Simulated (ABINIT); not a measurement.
**Quasiparticle gap of Ge2Sb2Te5 (P-3m1) in ABINIT**

Aim: the G0W0 gap of Ge2Sb2Te5 (P-3m1) on PBE, step by step.

Main program and level: ABINIT 10.8.3; PBE and many-body steps on it, plane waves.

### Step 1. Starting point

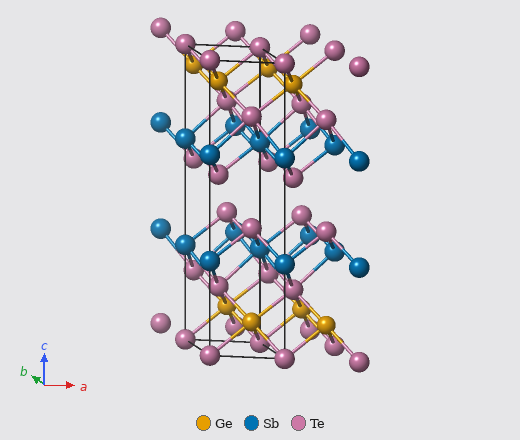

The cell as given, slightly off an axis (germanium orange, antimony blue, tellurium pink). 2×2×1 cells are drawn. Bonds to atoms that aren't drawn are left out. Some periodic images of atoms are drawn too.

Coordinates:

```cif
data_structure
_symmetry_space_group_name_H-M 'P 1'
_symmetry_Int_Tables_number 1
_cell_length_a 4.2941
_cell_length_b 4.2941
_cell_length_c 17.1013
_cell_angle_alpha 90.000
_cell_angle_beta 90.000
_cell_angle_gamma 120.000
_cell_volume 273.09
loop_
_atom_site_label
_atom_site_type_symbol
_atom_site_fract_x
_atom_site_fract_y
_atom_site_fract_z
_atom_site_occupancy
Ge1 Ge 0.33333 0.66667 0.89711 1
Ge2 Ge 0.66667 0.33333 0.10290 1
Sb3 Sb 0.00000 0.00000 0.67993 1
Sb4 Sb 0.00000 0.00000 0.32007 1
Te5 Te 0.00000 0.00000 0.00000 1
Te6 Te 0.66667 0.33333 0.79846 1
Te7 Te 0.33333 0.66667 0.20154 1
Te8 Te 0.33333 0.66667 0.58011 1
Te9 Te 0.66667 0.33333 0.41989 1
```

The cell and positions are those that the Materials Project relaxed with its own functionals (PBE, PBE+U or r2SCAN), kept fixed. Spin-orbit coupling is left out unless a step names it.

### Step 2. Ground state

This step: ABINIT 10.8.3; DFT, PBE, plane waves, norm-conserving pseudopotentials.

The ground-state density comes first.

Contents of run.abi:

```
acell 3*1.0 Angstrom
rprim 
  4.294064424821 -0.000000000005 0.000000000000
  -2.147032212406 3.718768877384 0.000000000000
  0.000000000000 0.000000000000 17.101346000000
ntypat 3
znucl 32 51 52
natom 9
typat 1 1 2 2 3 3 3 3 3
xred 
  0.333333333333 0.666666666667 0.897105000000
  0.666666666667 0.333333333333 0.102895000000
  0.000000000000 0.000000000000 0.679932000000
  0.000000000000 0.000000000000 0.320068000000
  0.000000000000 0.000000000000 0.000000000000
  0.666666666667 0.333333333333 0.798458000000
  0.333333333333 0.666666666667 0.201542000000
  0.333333333333 0.666666666667 0.580108000000
  0.666666666667 0.333333333333 0.419892000000
pp_dirpath "pseudos"
pseudos "Ge.upf, Sb.upf, Te.upf"
ecut 56
ngkpt 3 3 1
nshiftk 1
shiftk 0 0 0
kptopt 1
chksymbreak 0
nband 113
occopt 1
tolvrs 1e-08
nstep 60
prtwf 0
optforces 0
optstress 0
indata_prefix "in"
outdata_prefix "out"
tmpdata_prefix "tmp"
```

Command:

```console
> OMP_NUM_THREADS=1 mpirun -n 3 abinit run.abi > log
```

Numbers of over 12 decimals in the logs are rounded to 6 here.

Log:

```text
.Version 10.8.3 of ABINIT. v10.8.2 released Aug 2026.

 Symmetries : space group P-3 m 1 (#164); Bravais hP (primitive hexag.)
================================================================================
 Values of the parameters that define the memory need of the present run
     intxc =       0    ionmov =       0      iscf =       7    lmnmax =       8
     lnmax =       8     mgfft =     225  mpssoang =       4    mqgrid =   10887
     natom =       9  nloc_mem =       1    nspden =       1   nspinor =       1
    nsppol =       1      nsym =      12    n1xccc =    2501    ntypat =       3
    occopt =       1   xclevel =       2
-    mband =         113        mffmem =           1         mkmem =           1
       mpw =       36888          nfft =      810000          nkpt =           3
================================================================================
  Rough estimation (10% accuracy) of disk space for files :
================================================================================

--------------------------------------------------------------------------------
------------- Echo of variables that govern the present computation ------------
--------------------------------------------------------------------------------
 -outvars: echo values of preprocessed input variables --------
            acell      1.8897261259E+00  1.8897261259E+00  1.8897261259E+00 Bohr

      chksymbreak           0
             ecut      5.60000000E+01 Hartree
-          fftalg         312

              ixc     -101130
              kpt      0.00000000E+00  0.00000000E+00  0.00000000E+00
                       3.33333333E-01  0.00000000E+00  0.00000000E+00
                       3.33333333E-01  3.33333333E-01  0.00000000E+00
         kptrlatt        3    0    0      0    3    0      0    0    1
          kptrlen      2.43438172E+01
P           mkmem           1
            natom           9
            nband         113
            ngfft          60      60     225
             nkpt           3
            nstep          60
             nsym          12
           ntypat           3
              occ      2.000000  2.000000  2.000000  2.000000  2.000000  2.000000
                       2.000000  2.000000  2.000000  2.000000  2.000000  2.000000
                       2.000000  2.000000  2.000000  2.000000  2.000000  2.000000
                       2.000000  2.000000  2.000000  2.000000  2.000000  2.000000
                       2.000000  2.000000  2.000000  2.000000  2.000000  2.000000
                       2.000000  2.000000  2.000000  2.000000  2.000000  2.000000
                       2.000000  2.000000  2.000000  2.000000  2.000000  2.000000
                       2.000000  2.000000  2.000000  2.000000  2.000000  2.000000
                       2.000000  2.000000  2.000000  2.000000  2.000000  2.000000
   [... 8 further rows ...]
                       2.000000  2.000000  2.000000  0.000000  0.000000  0.000000
                       0.000000  0.000000  0.000000  0.000000  0.000000
        optforces           0
        optstress           0
            prtwf           0
            rprim      4.2940644248E+00 -5.0000000000E-12  0.0000000000E+00
                      -2.1470322124E+00  3.7187688774E+00  0.0000000000E+00
                       0.0000000000E+00  0.0000000000E+00  1.7101346000E+01
          spgroup         164

           tolvrs      1.00000000E-08

             xred      3.3333333333E-01  6.6666666667E-01  8.9710500000E-01
                       6.6666666667E-01  3.3333333333E-01  1.0289500000E-01
                       1.4802973662E-16  1.8503717077E-16  6.7993200000E-01
                       1.4802973662E-16  1.8503717077E-16  3.2006800000E-01
                       1.4802973662E-16  1.8503717077E-16  1.1102230246E-16
                       6.6666666667E-01  3.3333333333E-01  7.9845800000E-01
                       3.3333333333E-01  6.6666666667E-01  2.0154200000E-01
[...]
znucl       32.00000   51.00000   52.00000

================================================================================

 chkinp: Checking input parameters for consistency.

================================================================================
== DATASET  1 ==================================================================
-   mpi_nproc: 3, omp_nthreads: 1 (-1 if OMP is not activated)

--- !DatasetInfo
iteration_state: {dtset: 1, }
dimensions: {natom: 9, nkpt: 3, mband: 113, nsppol: 1, nspinor: 1, nspden: 1, mpw: 36888, }
cutoff_energies: {ecut:  56.0, pawecutdg:  -1.0, }
electrons: {nelect:   2.10000000E+02, charge:   0.00000000E+00, occopt:   1.00000000E+00, tsmear:   1.00000000E-02, }

 Real(R)+Recip(G) space primitive vectors, cartesian coordinates (Bohr,Bohr^-1):
 R(1)=  8.1146057  0.0000000  0.0000000  G(1)=  0.1232346  0.0711495  0.0000000
 R(2)= -4.0573029  7.0274547  0.0000000  G(2)=  0.0000000  0.1422990  0.0000000
 R(3)=  0.0000000  0.0000000 32.3168603  G(3)=  0.0000000  0.0000000  0.0309436
 Unit cell volume ucvol=  1.8428697E+03 bohr^3
 Angles (23,13,12)=  9.00000000E+01  9.00000000E+01  1.20000000E+02 degrees

 getcut: wavevector=  0.0000  0.0000  0.0000  ngfft=  60  60 225
         ecut(hartree)=     56.000   => boxcut(ratio)=   2.05759

--- Pseudopotential description ------------------------------------------------
[...]
ETOT  2  -2453.3247287890    -6.098E+00 6.953E-02 1.963E+06
 ETOT  3  -2466.0012802189    -1.268E+01 2.988E-02 1.917E+05
 ETOT  4  -2466.9012112529    -8.999E-01 4.265E-02 1.204E+05
 ETOT  5  -2467.2681004813    -3.669E-01 1.388E-03 6.588E+04
 ETOT  6  -2467.6474343826    -3.793E-01 1.034E-03 1.068E+04
 ETOT  7  -2467.6798741876    -3.244E-02 2.952E-04 8.262E+03
 ETOT  8  -2467.7255673055    -4.569E-02 1.429E-04 2.449E+03
 ETOT  9  -2467.7357628842    -1.020E-02 6.501E-04 7.864E+02
 ETOT 10  -2467.7393660051    -3.603E-03 3.913E-05 1.347E+01
[...]
ETOT 15  -2467.7394250978    -5.953E-09 1.937E-05 9.702E-06
 ETOT 16  -2467.7394250976     2.224E-10 2.478E-06 2.039E-07
 ETOT 17  -2467.7394250979    -3.420E-10 7.534E-06 6.388E-08
 ETOT 18  -2467.7394250979     2.046E-11 1.111E-06 1.387E-08
 ETOT 19  -2467.7394250977     1.742E-10 3.383E-06 1.622E-09

 At SCF step   19       vres2   =  1.62E-09 < tolvrs=  1.00E-08 =>converged.

--- !ResultsGS
iteration_state: {dtset: 1, }
comment   : Summary of ground state results
lattice_vectors:
- [  8.1146057,  -0.0000000,   0.0000000, ]
- [ -4.0573029,   7.0274547,   0.0000000, ]
- [  0.0000000,   0.0000000,  32.3168603, ]
lattice_lengths: [   8.11461,    8.11461,   32.31686, ]
lattice_angles: [ 90.000,  90.000, 120.000, ] # degrees, (23, 13, 12)
lattice_volume:   1.8428697E+03
convergence: {deltae:  1.742E-10, res2:  1.622E-09, residm:  3.383E-06, diffor:  0.000E+00, }
etotal    :  -2.46773943E+03
entropy   :   0.00000000E+00
fermie    :   2.66035727E-01
cartesian_stress_tensor: null
pressure_GPa: null
xred      :
- [  3.3333E-01,   6.6667E-01,   8.9710E-01, Ge]
- [  6.6667E-01,   3.3333E-01,   1.0290E-01, Ge]
- [  1.4803E-16,   1.8504E-16,   6.7993E-01, Sb]
- [  1.4803E-16,   1.8504E-16,   3.2007E-01, Sb]
- [  1.4803E-16,   1.8504E-16,   1.1102E-16, Te]
- [  6.6667E-01,   3.3333E-01,   7.9846E-01, Te]
- [  3.3333E-01,   6.6667E-01,   2.0154E-01, Te]
- [  3.3333E-01,   6.6667E-01,   5.8011E-01, Te]
- [  6.6667E-01,   3.3333E-01,   4.1989E-01, Te]
cartesian_forces: null
force_length_stats: {min: null, max: null, mean: null, }

 Integrated electronic density in atomic spheres:
 ------------------------------------------------
 Atom  Sphere_radius  Integrated_density
[...]
================================================================================

 ----iterations are completed or convergence reached----

 Mean square residual over all n,k,spin=   10.114E-09; max=  33.834E-07
 reduced coordinates (array xred) for    9 atoms
[...]
0.000000000000      0.000000000000      0.000000000000
       0.666666666667      0.333333333333      0.798458000000
       0.333333333333      0.666666666667      0.201542000000
       0.333333333333      0.666666666667      0.580108000000
       0.666666666667      0.333333333333      0.419892000000
 rms dE/dt=  0.0000E+00; max dE/dt=  0.0000E+00; dE/dt below (all hartree)
    1       0.000000000000      0.000000000000      0.000000000000
    2       0.000000000000      0.000000000000      0.000000000000
    3       0.000000000000      0.000000000000      0.000000000000
    4       0.000000000000      0.000000000000      0.000000000000
    5       0.000000000000      0.000000000000      0.000000000000
    6       0.000000000000      0.000000000000      0.000000000000
    7       0.000000000000      0.000000000000      0.000000000000
    8       0.000000000000      0.000000000000      0.000000000000
    9       0.000000000000      0.000000000000      0.000000000000

 cartesian coordinates (angstrom) at end:
    1      3e-12     2.479179    15.341703
[...]
5      0.000000     0.000000     0.000000
    6      2.147032     1.239590    13.654707
    7      3e-12     2.479179     3.446639
    8      3e-12     2.479179     9.920628
    9      2.147032     1.239590     7.180718
 length scales=  1.889726125908  1.889726125908  1.889726125908 bohr
              =  1.000000000000  1.000000000000  1.000000000000 angstroms
 prteigrs : about to open file out_EIG
 Fermi (or HOMO) energy (hartree) =   0.26604   Average Vxc (hartree)=  -0.36746
 Eigenvalues (hartree) for nkpt=   3  k points:
 kpt#   1, nband=113, wtk=  0.11111, kpt=  0.0000  0.0000  0.0000 (reduced coord)
  -5.76710   -5.76710   -5.60803   -5.60803   -5.60082   -5.60082   -5.59633   -5.06254
  -5.06254   -3.82435   -3.82435   -3.82435   -3.82435   -3.82390   -3.82390   -3.77178
  -3.77178   -3.77178   -3.77178   -3.77103   -3.77103   -3.76497   -3.76497   -3.76400
  -3.76400   -3.76400   -3.76400   -3.76004   -3.75967   -3.75967   -3.33396   -3.33396
  -3.33396   -3.33396   -3.33351   -3.33351   -1.09900   -1.09900   -1.09898   -1.09898
  -1.09838   -1.09838   -1.09822   -1.09822   -1.09808   -1.09804   -1.09189   -1.09189
  -1.09165   -1.09165   -1.09165   -1.09165   -1.09078   -1.09078   -1.09078   -1.09078
  -1.08693   -1.08684   -1.08684   -1.08651   -1.08651   -0.82566   -0.82566   -0.82566
  -0.82566   -0.82515   -0.82515   -0.82515   -0.82515   -0.82511   -0.82511   -0.65313
  -0.65313   -0.65311   -0.65311   -0.65266   -0.65266   -0.65264   -0.65264   -0.65252
  -0.65251   -0.21701   -0.20688   -0.19499   -0.16614   -0.15509   -0.05211   -0.04920
   0.01131    0.04945    0.16718    0.18896    0.18896    0.19361    0.19361    0.19456
   0.20675    0.20675    0.20818    0.20818    0.21920    0.21920    0.22434    0.23500
   0.26604    0.27615    0.27615    0.27793    0.30002    0.30002    0.30318    0.32075
   0.32077
 prteigrs : prtvol=0 or 1, do not print more k-points.

--- !EnergyTerms
iteration_state     : {dtset: 1, }
comment             : Components of total free energy in Hartree
kinetic             :  9.11762070596757E+02
hartree             :  9.22146770528907E+02
xc                  : -3.05072349775601E+02
Ewald energy        : -1.15187604727775E+03
psp_core            :  2.80313813695869E+01
local_psp           : -2.63862304669342E+03
non_local_psp       : -2.34108203846231E+02
total_energy        : -2.46773942509775E+03
total_energy_eV     : -6.71506106507699E+04
band_energy         : -3.79439032008858E+02

== END DATASET(S) ==============================================================
================================================================================

 -outvars: echo values of variables after computation  --------
           etotal     -2.4677394251E+03
            nband         113
             nkpt           3
          spgroup         164
 [... the other variables as echoed above ...]

 Calculation completed.
```

Run time: 10 min. Hardware: 3 MPI ranks of Arm Neoverse V1, shared host; peak memory 1.2 GiB; 30 min of CPU time.

This step gave:

```yaml
total_energy: -67150.6107 eV
gap: 0.2751 eV
k_of_the_valence_top: 0, 0, 0
k_of_the_conduction_bottom: 0, 0, 0
least_direct_gap: 0.2751 eV
```

The gap is direct, at Γ.

### Step 3. Empty states on the mesh, 3×3×1 mesh, 234 bands

The sums over transitions need many empty states on a uniform mesh; this step solves for them.

Changes to run.abi since step 2:

```diff
@@ -27,9 +27,10 @@
 chksymbreak 0
-nband 113
-occopt 1
-tolvrs 1e-08
+iscf -2
+irdden 1
+istwfk *1
+nband 234
+nbdbuf 20
+tolwfr 1e-09
 nstep 60
-prtwf 0
-optforces 0
-optstress 0
+prtvol 0
 indata_prefix "in"
```

Log:

```text
.Version 10.8.3 of ABINIT. v10.8.2 released Aug 2026.

 Symmetries : space group P-3 m 1 (#164); Bravais hP (primitive hexag.)
[... echo of the input left out ...]
== DATASET  1 ==================================================================
-   mpi_nproc: 3, omp_nthreads: 1 (-1 if OMP is not activated)

--- !DatasetInfo
iteration_state: {dtset: 1, }
dimensions: {natom: 9, nkpt: 3, mband: 234, nsppol: 1, nspinor: 1, nspden: 1, mpw: 37003, }
cutoff_energies: {ecut:  56.0, pawecutdg:  -1.0, }
electrons: {nelect:   2.10000000E+02, charge:   0.00000000E+00, occopt:   1.00000000E+00, tsmear:   1.00000000E-02, }

 Real(R)+Recip(G) space primitive vectors, cartesian coordinates (Bohr,Bohr^-1):
 R(1)=  8.1146057  0.0000000  0.0000000  G(1)=  0.1232346  0.0711495  0.0000000
 R(2)= -4.0573029  7.0274547  0.0000000  G(2)=  0.0000000  0.1422990  0.0000000
 R(3)=  0.0000000  0.0000000 32.3168603  G(3)=  0.0000000  0.0000000  0.0309436
 Unit cell volume ucvol=  1.8428697E+03 bohr^3
 Angles (23,13,12)=  9.00000000E+01  9.00000000E+01  1.20000000E+02 degrees

 getcut: wavevector=  0.0000  0.0000  0.0000  ngfft=  60  60 225
         ecut(hartree)=     56.000   => boxcut(ratio)=   2.05759

--- Pseudopotential description ------------------------------------------------
- Ge Generated using ONCVPSP code by D. R. Hamann
- 32.00000  22.00000  171031                  znucl, zion, pspdat
12 -101130 2 -1 1560                          pspcod,pspxc,lmax,lloc,mmax
     nproj     2     2     2     0
  pspatm : epsatm=   22.66992952
         --- l  ekb(1:nproj) -->
             0    4.432229   -1.788817
             1   -6.573700   -1.731423
             2  -11.325254   -4.034754
 pspatm: atomic psp has been read  and splines computed

- Sb Generated using ONCVPSP code by D. R. Hamann
- 51.00000  23.00000  171031                  znucl, zion, pspdat
12 -101130 2 -1 1434                          pspcod,pspxc,lmax,lloc,mmax
     nproj     2     2     2     0
  pspatm : epsatm=   28.08836290
         --- l  ekb(1:nproj) -->
[...]
pspatm: atomic psp has been read  and splines computed

- Te Generated using ONCVPSP code by D. R. Hamann
- 52.00000  24.00000  220131                  znucl, zion, pspdat
12 -101130 3 -1 1294                          pspcod,pspxc,lmax,lloc,mmax
     nproj     2     2     2     2
  pspatm : epsatm=   28.89495404
         --- l  ekb(1:nproj) -->
[...]
pspatm: atomic psp has been read  and splines computed

--------------------------------------------------------------------------------

================================================================================
 prteigrs : about to open file out_EIG
 Non-SCF case, kpt    1 (  0.00000  0.00000  0.00000), residuals and eigenvalues=
  4.56E-10  4.47E-10  5.07E-10  5.16E-10  4.98E-10  4.67E-10  3.14E-10  5.01E-10
[...]
8.61E-05  1.15E-03
 -5.7671E+00 -5.7671E+00 -5.6080E+00 -5.6080E+00 -5.6008E+00 -5.6008E+00
 -5.5963E+00 -5.0625E+00 -5.0625E+00 -3.8244E+00 -3.8244E+00 -3.8244E+00
 -3.8244E+00 -3.8239E+00 -3.8239E+00 -3.7718E+00 -3.7718E+00 -3.7718E+00
[...]
1.2304E+00  1.2444E+00  1.2444E+00  1.2463E+00  1.2472E+00  1.2472E+00
  1.2617E+00  1.2686E+00  1.2780E+00  1.2785E+00  1.2832E+00  1.2851E+00
 prteigrs : prtvol=0 or 1, do not print more k-points.

--- !ResultsGS
iteration_state: {dtset: 1, }
comment   : Summary of ground state results
lattice_vectors:
- [  8.1146057,  -0.0000000,   0.0000000, ]
- [ -4.0573029,   7.0274547,   0.0000000, ]
- [  0.0000000,   0.0000000,  32.3168603, ]
lattice_lengths: [   8.11461,    8.11461,   32.31686, ]
lattice_angles: [ 90.000,  90.000, 120.000, ] # degrees, (23, 13, 12)
lattice_volume:   1.8428697E+03
convergence: {deltae:  0.000E+00, res2:  0.000E+00, residm:  9.976E-10, diffor:  0.000E+00, }
etotal    :  -2.46773943E+03
entropy   :   0.00000000E+00
fermie    :   2.66035727E-01
cartesian_stress_tensor: null
pressure_GPa: null
xred      :
- [  3.3333E-01,   6.6667E-01,   8.9710E-01, Ge]
- [  6.6667E-01,   3.3333E-01,   1.0290E-01, Ge]
- [  1.4803E-16,   1.8504E-16,   6.7993E-01, Sb]
- [  1.4803E-16,   1.8504E-16,   3.2007E-01, Sb]
- [  1.4803E-16,   1.8504E-16,   1.1102E-16, Te]
- [  6.6667E-01,   3.3333E-01,   7.9846E-01, Te]
- [  3.3333E-01,   6.6667E-01,   2.0154E-01, Te]
- [  3.3333E-01,   6.6667E-01,   5.8011E-01, Te]
- [  6.6667E-01,   3.3333E-01,   4.1989E-01, Te]
cartesian_forces: null
force_length_stats: {min: null, max: null, mean: null, }

 Integrated electronic density in atomic spheres:
 ------------------------------------------------
 Atom  Sphere_radius  Integrated_density
[...]
================================================================================

 ----iterations are completed or convergence reached----

 Mean square residual over all n,k,spin=   47.109E-11; max=  99.758E-11
 reduced coordinates (array xred) for    9 atoms
[...]
0.333333333333      0.666666666667      0.580108000000
       0.666666666667      0.333333333333      0.419892000000

 cartesian coordinates (angstrom) at end:
    1      3e-12     2.479179    15.341703
    2      2.147032     1.239590     1.759643
    3      0.000000     0.000000    11.627752
[...]
8      3e-12     2.479179     9.920628
    9      2.147032     1.239590     7.180718
 length scales=  1.889726125908  1.889726125908  1.889726125908 bohr
              =  1.000000000000  1.000000000000  1.000000000000 angstroms
 prteigrs : about to open file out_EIG
 Eigenvalues (hartree) for nkpt=   3  k points:
 kpt#   1, nband=234, wtk=  0.11111, kpt=  0.0000  0.0000  0.0000 (reduced coord)
[...]
1.20536    1.21902    1.21902    1.21985    1.21985    1.22258    1.23037    1.24441
   1.24442    1.24632    1.24718    1.24718    1.26172    1.26865    1.27797    1.27846
   1.28321    1.28507
 prteigrs : prtvol=0 or 1, do not print more k-points.

== END DATASET(S) ==============================================================
================================================================================

 -outvars: echo values of variables after computation  --------
            nband         234
             nkpt           3
          spgroup         164
 [... the other variables as echoed above ...]

 Calculation completed.
```

Run time: 9.7 min. Hardware: 3 MPI ranks; peak memory 1 GiB.

This step gave:

| Quantity | Value |
| --- | --- |
| gap | 0.2751 eV |
| k of the valence top | 0, 0, 0 |
| k of the conduction bottom | 0, 0, 0 |
| least direct gap | 0.2751 eV |
| k points computed | 3 |
| lowest point of the top converged band, above the valence top | 23.74 eV |

On this mesh the gap is 0.275 eV.

(Continued in part 2 of 2.)

[Paths, hosts, dates, memory and timing lines, banners, echoed tables and standing remarks are left out of the program output.]

[Logs are printed without paths, hosts, clocks, repeated set-up lines and the standing remarks that a program may print on its own settings, such as how far it seeks lower states.]

[Runs of the session that timed out or met a known fault of the program may be left out.]

[Hosts, paths, dates, database ids (printed as entryN), source tags and the programs' standing remarks are cut or masked in the printed files.]

[G0W0 gaps are taken among the corrected bands and points alone; a level outside them can change the order at an edge.]

[Where the unnamed code stands beside ABINIT at settings called matched, ABINIT's density can come from a denser mesh and the files from another edition; pairs whose starting gaps differed by over 0.03 eV were left out, so agreement reads better than it is.]
